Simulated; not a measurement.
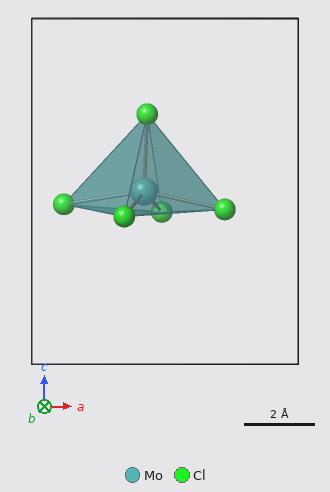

**Figure 1.** The structure (polyhedral view of the cell of the calculation, with the vacuum cut short, along the b axis; polyhedra are completed across the faces of the cell).

**Single-point calculation of MoCl5 (part 1 of 2)**

MoCl5 (molecule in a box, 6 atoms in the cell), computed with DFT PBE+D3(BJ), scalar-relativistic, plane waves, PAW, spin-polarised.

The structure derives from an entry of the Crystallography Open Database. It belongs to a series of runs on one base structure; here: the molecular layer at its places in the relaxed adsorbed structure. Figures and captions count atoms from 1; the log counts them from 0 in places.

### The input
```yaml
crystal:
  lattice:
    - [8.8578477453, 0.0, 0.0]
    - [-4.4289238726, 7.6711211703, 0.0]
    - [0.0, 0.0, 27.3213017988]
  atoms:
    - { symbol: Mo, position: [0.4217014724, 0.5596718082, 0.5979663932], spin: 1.0 }
    - { symbol: Cl, position: [0.3472152568, 0.2748564295, 0.5715865192] }
    - { symbol: Cl, position: [0.4332055664, 0.5551082901, 0.6794235813] }
    - { symbol: Cl, position: [0.4880342878, 0.8447749874, 0.576490615] }
    - { symbol: Cl, position: [0.1205504602, 0.4785091071, 0.5844392666] }
    - { symbol: Cl, position: [0.7242198187, 0.6476088308, 0.5790688116] }
basis:
  ecutwfc: 420
kpoints:
  mp_grid: { grid: [2, 2, 1] }
hamiltonian:
  xc: pbe
  dispersion: d3bj
scf:
  occupations: { method: gaussian, width: 0.05 }
output:
  forces: true
  eigenvalues: true
  populations: true
  write_density: true
  volumetric_format: npy
magnetization:
  spin_polarized: true
efield:
  axis: 3
  dipole_correction: true
  ramp_width: 0.04
```

Launch command:
```bash
dft run input.yaml --threads 4 --pin off --max-ram 10240MiB --backend cpu --events-out ev --progress --plain --runs-dir out
```

### The program's output
```
Engine: dft, aarch64-unknown-linux-gnu
Pseudopotentials: kind: paw
Pseudopotential: Mo, paw, valence charge 14, recommended cutoff 420 eV (normal), Mo.paw
Pseudopotential: Cl, paw, valence charge 7, recommended cutoff 420 eV (normal), Cl.paw
Functional definition: PBE
  parameter kappa = 0.804
  parameter beta = 0.06672455060314922
  exchange = pbe_x(kappa = kappa, mu = beta*pi^2/3)
  correlation = pbe_c(beta = beta)
Crystal: 6 atoms, lattice volume = 1856.472 Å³
Basis set: ecut = 420 eV, 36265 PW (Γ), exchange–correlation on 120×120×384 points (8 copies of the dense FFT grid, shifted against one another)
Bands: 31, of which v1, the nominal top of the filled ones, is band 25 counted from 1 (24 counted from 0)
Symmetry: 1 space group operations
k-points: 4
Non-local potential: Mo, projectors of the file, l = 0: 3, l = 1: 2, l = 2: 2, l = 3: 1
Non-local potential: Cl, projectors of the file, l = 0: 2, l = 1: 2, l = 2: 2
PAW form: soft (Blöchl's): semilocal exchange-correlation on the pseudo side does not see the compensation charge
PAW one-centre angular grid: Mo, 590 points (default); XC on 64 Gauss nodes
PAW one-centre angular grid: Cl, 110 points (default); XC on 64 Gauss nodes
Initial density: superposition of atomic densities (neutral atoms: chi_scale 0, normalization atom)
Starting moments: Σ|m| = 1 μB on 1 of 6 sites
Initial wavefunctions: pseudopotential atomic-orbital guess
Functional: x = pbe(κ = 0.804, μ = 0.2195149727645171), c = pbe(β = 0.06672455060314922)
```

The PBE+D3(BJ) single point behind this (6 atoms in its input) took 17 s (wall time) on 4 threads of Arm Neoverse V2, with a peak memory of 2.2 GiB. The host was shared, and the program was a development build.
